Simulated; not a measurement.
# C₄H₂F₄: one molecule under many settings, part 2 of 2

Gaussian basis; the settings change from run to run.

## 7. SPW92/ANO-RCC-VTZP

Set apart from the defaults: unrestricted orbitals, relativity set to none.

in.yaml

```yaml
crystal:
  periodic: [false, false, false]
  atoms:
    - {symbol: F, position_ang: [-1.366548, -1.481386, -2.193899]}
    - {symbol: C, position_ang: [-0.553142, -0.587555, -1.634887]}
    - {symbol: C, position_ang: [-0.439418, -0.496947, -0.316016]}
    - {symbol: C, position_ang: [0.428721, 0.455982, 0.318096]}
    - {symbol: F, position_ang: [1.136244, 1.268741, -0.477924]}
    - {symbol: C, position_ang: [0.586087, 0.595704, 1.632577]}
    - {symbol: F, position_ang: [1.380163, 1.467995, 2.195074]}
    - {symbol: F, position_ang: [-0.048244, -0.137820, 2.517041]}
    - {symbol: H, position_ang: [-0.026640, 0.021125, -2.358923]}
    - {symbol: H, position_ang: [-1.014124, -1.157138, 0.321661]}
basis:
  gaussian: {orbitals: ANO-RCC-VTZP}
magnetization: {spin_polarized: true, initial_magnetization: 0}
hamiltonian: {xc: {name: SPW92}, pseudopotentials: {relativity: none}}
output: {forces: true}
```

Launch:

```
> dft run in.yaml --threads 4 --pin off --events-out ev --progress --plain --max-ram 11315MiB
```

Output, shortened:

```text
Functional definition: SPW92
  name "SPW92"
  cite "Dirac, Proc. Camb. Phil. Soc. 26, 376 (1930) doi:10.1017/S0305004100016108"
  cite "Slater, Phys. Rev. 81, 385 (1951) doi:10.1103/PhysRev.81.385"
  cite "Perdew & Wang, Phys. Rev. B 45, 13244 (1992) doi:10.1103/PhysRevB.45.13244"
[...]
1806 factors; their error is unknown
[...]
mean field -14945.09993219 eV, -549.2222923555 hartree, gradient 1.5e-5 eV, S^2 0.000000; 0 other end points of the search recorded, 0 dependent functions left out
[...]
reference -14945.10000419 eV, -549.2222950013 hartree; 31, 31 occupied and 237, 237 virtual orbitals, 1806 factors
WARN: the results are in doubt because the basis set is contracted for relativity, which is off
Total energy: -14945.10000419 eV, -549.2222950013 hartree
Atom 0 at    -1.366548    -1.481386    -2.193899 Å, force     0.078318     0.085125     0.086102 eV/Å
Atom 1 at    -0.553142    -0.587555    -1.634887 Å, force    -0.244297    -0.273341     0.013037 eV/Å
Atom 2 at    -0.439418    -0.496947    -0.316016 Å, force     0.461205     0.509931     0.190749 eV/Å
Atom 3 at     0.428721     0.455982     0.318096 Å, force    -0.236339    -0.246657    -0.642444 eV/Å
Atom 4 at     1.136244     1.268741    -0.477924 Å, force    -0.092507    -0.105925     0.105027 eV/Å
Atom 5 at     0.586087     0.595704     1.632577 Å, force     0.050584     0.043611     0.472486 eV/Å
Atom 6 at     1.380163     1.467995     2.195074 Å, force    -0.067736    -0.073257    -0.098888 eV/Å
Atom 7 at    -0.048244    -0.137820     2.517041 Å, force     0.040566     0.048585    -0.111007 eV/Å
Atom 8 at    -0.026640     0.021125    -2.358923 Å, force     0.197684     0.227554    -0.239029 eV/Å
Atom 9 at    -1.014124    -1.157138     0.321661 Å, force    -0.187477    -0.215626     0.223969 eV/Å
Dipole moment:    -0.030206    -0.033982     0.008200 e Å
In doubt: the basis set is contracted for relativity, which is off
```

Wall time 2 s (4 threads of AMD EPYC 9R45, shared host); peak memory 0.62 GiB.

Largest force 0.728 eV/Å, dipole 0.22 D, ⟨S²⟩ 0.000. The log holds a warning on this run.

## 8. revPBE/def2-SVPD

This run has the search for lower states set to off.

in.yaml, as its differences from that of step 7:

```diff
@@ -14,5 +14,5 @@
 basis:
-  gaussian: {orbitals: ANO-RCC-VTZP}
-magnetization: {spin_polarized: true, initial_magnetization: 0}
-hamiltonian: {xc: {name: SPW92}, pseudopotentials: {relativity: none}}
+  gaussian: {orbitals: def2-SVPD}
+hamiltonian: {xc: {name: revPBE}}
+scf: {lower_state_search: off}
 output: {forces: true}
```

Launched as before.

Output, shortened:

```text
Functional definition: revPBE
  name "revPBE"
  cite "Zhang & Yang, Phys. Rev. Lett. 80, 890 (1998) doi:10.1103/PhysRevLett.80.890"
  cite "Perdew, Burke & Ernzerhof, Phys. Rev. Lett. 77, 3865 (1996) doi:10.1103/PhysRevLett.77.3865"
[...]
1544 factors; their error is unknown
[...]
mean field -15031.05183472 eV, -552.3809665131 hartree, gradient 4.6e-6 eV, S^2 0.000000; 0 other end points of the search recorded, 0 dependent functions left out
[...]
reference -15031.05190191 eV, -552.3809689822 hartree; 31, 31 occupied and 157, 157 virtual orbitals, 1544 factors
Total energy: -15031.05190191 eV, -552.3809689822 hartree
Atom 0 at    -1.366548    -1.481386    -2.193899 Å, force    -0.633891    -0.695143    -0.488662 eV/Å
Atom 1 at    -0.553142    -0.587555    -1.634887 Å, force     0.113052     0.146488    -0.721617 eV/Å
Atom 2 at    -0.439418    -0.496947    -0.316016 Å, force     0.120110     0.110436     0.847020 eV/Å
Atom 3 at     0.428721     0.455982     0.318096 Å, force    -0.363866    -0.386500    -0.741344 eV/Å
Atom 4 at     1.136244     1.268741    -0.477924 Å, force     0.564779     0.648310    -0.604888 eV/Å
Atom 5 at     0.586087     0.595704     1.632577 Å, force     0.060699     0.053448     0.524505 eV/Å
Atom 6 at     1.380163     1.467995     2.195074 Å, force     0.737042     0.810546     0.479834 eV/Å
Atom 7 at    -0.048244    -0.137820     2.517041 Å, force    -0.576964    -0.666540     0.787502 eV/Å
Atom 8 at    -0.026640     0.021125    -2.358923 Å, force     0.272187     0.315287    -0.399185 eV/Å
Atom 9 at    -1.014124    -1.157138     0.321661 Å, force    -0.293147    -0.336332     0.316835 eV/Å
Dipole moment:    -0.028228    -0.031764     0.007896 e Å
Checks for a lower state left out: stability, starts, cluster_reference, orbital_swaps, neighbouring_geometries, increment
```

Run time: 0.65 s. Hardware: 4 threads of AMD EPYC 9R45, shared host.

Largest force 1.196 eV/Å, dipole 0.21 D.

## 9. PBE/aug-cc-pVDZ

This run has atoms shaken by 0.15 Å.

in.yaml

```yaml
crystal:
  periodic: [false, false, false]
  atoms:
    - {symbol: F, position_ang: [-1.463514, -1.369463, -2.403358]}
    - {symbol: C, position_ang: [-0.757125, -0.549470, -1.672661]}
    - {symbol: C, position_ang: [-0.338380, -0.714900, -0.268962]}
    - {symbol: C, position_ang: [0.439539, 0.597298, 0.385315]}
    - {symbol: F, position_ang: [1.045757, 1.224879, -0.309972]}
    - {symbol: C, position_ang: [0.353544, 0.560468, 1.543571]}
    - {symbol: F, position_ang: [1.637042, 1.462878, 2.156478]}
    - {symbol: F, position_ang: [0.075030, 0.155185, 2.541541]}
    - {symbol: H, position_ang: [-0.359191, 0.012257, -2.375951]}
    - {symbol: H, position_ang: [-0.999794, -1.032967, 0.121323]}
basis:
  gaussian: {orbitals: aug-cc-pVDZ}
hamiltonian: {xc: {name: PBE}}
output: {forces: true}
```

Launched as before.

Output, shortened:

```text
Functional definition: PBE
  name "PBE"
  cite "Perdew, Burke & Ernzerhof, Phys. Rev. Lett. 77, 3865 (1996) doi:10.1103/PhysRevLett.77.3865"
  parent pbe
[...]
1772 factors; their error is unknown
[...]
mean field -15022.70342000 eV, -552.0741679308 hartree, gradient 2.9e-5 eV, S^2 0.000000; 0 other end points of the search recorded, 0 dependent functions left out
[...]
reference -15022.70349970 eV, -552.0741708596 hartree; 31, 31 occupied and 171, 171 virtual orbitals, 1772 factors
Total energy: -15022.70349970 eV, -552.0741708596 hartree
Atom 0 at    -1.463514    -1.369463    -2.403358 Å, force    -2.064342    -2.277541    -0.042929 eV/Å
Atom 1 at    -0.757125    -0.549470    -1.672661 Å, force     1.633957    -1.947512     6.682845 eV/Å
Atom 2 at    -0.338380    -0.714900    -0.268962 Å, force    13.592923    11.286202   -13.777658 eV/Å
Atom 3 at     0.439539     0.597298     0.385315 Å, force   -10.751568   -13.696347    -5.916193 eV/Å
Atom 4 at     1.045757     1.224879    -0.309972 Å, force    10.284871    10.821855   -11.806582 eV/Å
Atom 5 at     0.353544     0.560468     1.543571 Å, force     7.458165     8.175578     4.553862 eV/Å
Atom 6 at     1.637042     1.462878     2.156478 Å, force    -0.984126     0.161711    -1.319286 eV/Å
Atom 7 at     0.075030     0.155185     2.541541 Å, force    -6.471751    -7.709242    13.721309 eV/Å
Atom 8 at    -0.359191     0.012257    -2.375951 Å, force     2.921433     4.086428    -3.040292 eV/Å
Atom 9 at    -0.999794    -1.032967     0.121323 Å, force   -15.619563    -8.901132    10.944922 eV/Å
Dipole moment:    -0.504348    -0.247723    -0.331539 e Å
```

Run time: 1.1 s. Hardware: 4 threads of AMD EPYC 9R45, shared host; peak memory 0.29 GiB.

Largest force 22.405 eV/Å, dipole 3.13 D.

## 10. r2SCAN50/def2-mTZVPP

in.yaml

```yaml
crystal:
  periodic: [false, false, false]
  atoms:
    - {symbol: F, position_ang: [-1.366548, -1.481386, -2.193899]}
    - {symbol: C, position_ang: [-0.553142, -0.587555, -1.634887]}
    - {symbol: C, position_ang: [-0.439418, -0.496947, -0.316016]}
    - {symbol: C, position_ang: [0.428721, 0.455982, 0.318096]}
    - {symbol: F, position_ang: [1.136244, 1.268741, -0.477924]}
    - {symbol: C, position_ang: [0.586087, 0.595704, 1.632577]}
    - {symbol: F, position_ang: [1.380163, 1.467995, 2.195074]}
    - {symbol: F, position_ang: [-0.048244, -0.137820, 2.517041]}
    - {symbol: H, position_ang: [-0.026640, 0.021125, -2.358923]}
    - {symbol: H, position_ang: [-1.014124, -1.157138, 0.321661]}
basis:
  gaussian: {orbitals: def2-mTZVPP}
hamiltonian: {xc: {name: r2SCAN50}}
output: {forces: true}
```

The command is unchanged.

Output, shortened:

```text
Functional definition: r2SCAN50
  name "r2SCAN50"
  cite "Bursch, Neugebauer, Ehlert & Grimme, J. Chem. Phys. 156, 134105 (2022) doi:10.1063/5.0086040"
  cite "Furness, Kaplan, Ning, Perdew & Sun, J. Phys. Chem. Lett. 11, 8208 (2020) doi:10.1021/acs.jpclett.0c02405"
  cite "Furness, Kaplan, Ning, Perdew & Sun, J. Phys. Chem. Lett. 11, 9248 (2020) doi:10.1021/acs.jpclett.0c03077"
  parent r2scan
[...]
1629 factors; integrals over basis functions are off by at most 1.1e-3 eV
[...]
mean field -15041.12304646 eV, -552.7510767179 hartree, gradient 3.1e-5 eV, S^2 0.000000; 0 other end points of the search recorded, 0 dependent functions left out
[...]
reference -15041.12305136 eV, -552.7510768981 hartree; 31, 31 occupied and 151, 151 virtual orbitals, 1629 factors
Total energy: -15041.12305136 eV, -552.7510768981 hartree
Atom 0 at    -1.366548    -1.481386    -2.193899 Å, force     0.375455     0.411302     0.302127 eV/Å
Atom 1 at    -0.553142    -0.587555    -1.634887 Å, force    -0.048935    -0.063947     0.341697 eV/Å
Atom 2 at    -0.439418    -0.496947    -0.316016 Å, force    -0.187298    -0.194368    -0.560600 eV/Å
Atom 3 at     0.428721     0.455982     0.318096 Å, force     0.343289     0.366841     0.607141 eV/Å
Atom 4 at     1.136244     1.268741    -0.477924 Å, force    -0.362409    -0.415014     0.374655 eV/Å
Atom 5 at     0.586087     0.595704     1.632577 Å, force    -0.000601     0.007704    -0.299194 eV/Å
Atom 6 at     1.380163     1.467995     2.195074 Å, force    -0.475164    -0.523222    -0.301839 eV/Å
Atom 7 at    -0.048244    -0.137820     2.517041 Å, force     0.368288     0.425883    -0.506217 eV/Å
Atom 8 at    -0.026640     0.021125    -2.358923 Å, force    -0.171890    -0.198356     0.220234 eV/Å
Atom 9 at    -1.014124    -1.157138     0.321661 Å, force     0.159265     0.183176    -0.178004 eV/Å
Dipole moment:    -0.031340    -0.034424    -0.021771 e Å
```

Wall time 1.8 s (4 threads of AMD EPYC 9R45, shared host); peak memory 0.53 GiB.

Largest force 0.788 eV/Å, dipole 0.25 D.

## 11. The runs in one table

```
               level  charge  multiplicity              geometry  functions  energy (eV)    time
      PBE/def2-mTZVP       0             3               relaxed        158   -15033.419   1.1 s
       B2PLYP/STO-3G       0             1  shaken, point charge         42   -14809.736  0.65 s
    B97M-V/6-31++G**       0             1               relaxed        164   -15042.880   4.4 s
       SPW92/cc-pVDZ       0             1                shaken        122   -14935.858   0.2 s
  r2SCAN50/def2-TZVP       0             1               relaxed        260   -15041.727   2.5 s
  SPW92/ANO-RCC-VTZP       0             1               relaxed        268   -14945.100     2 s
    revPBE/def2-SVPD       0             1               relaxed        188   -15031.052  0.65 s
     PBE/aug-cc-pVDZ       0             1                shaken        202   -15022.703   1.1 s
r2SCAN50/def2-mTZVPP       0             1               relaxed        182   -15041.123   1.8 s
```

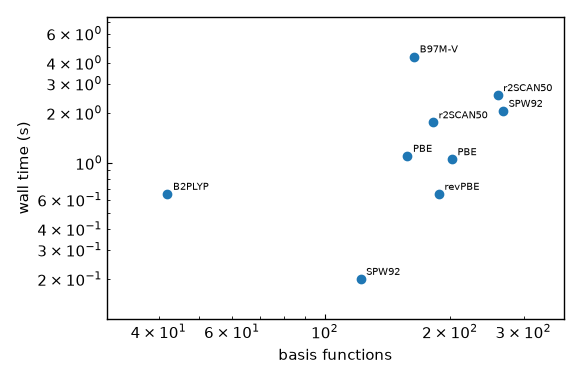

Wall time against the number of basis functions (shared host).

## 12. Outcome

This closing draws on all 2 parts.

```
                                         quantity                    value
                                             runs                        9
                                         quickest     SPW92/cc-pVDZ, 0.2 s
                                          slowest  B97M-V/6-31++G**, 4.4 s
spread of total energies, same state and geometry                  97.8 eV
                  dipole, same state and geometry           0.19 to 0.25 D
```

**Reading.** B97M-V/6-31++G** took 22 times as long as SPW92/cc-pVDZ. The jobs differ in tasks and options as well as level. Total energies at one charge and spin differ by 98 eV between levels, so only differences within one level mean anything. At the PBE0-D4/def2-TZVP geometry and in the same state, the sound runs without point charges leave forces up to 1.20 eV/Å (revPBE/def2-SVPD), against 22.4 eV/Å where the atoms were moved.
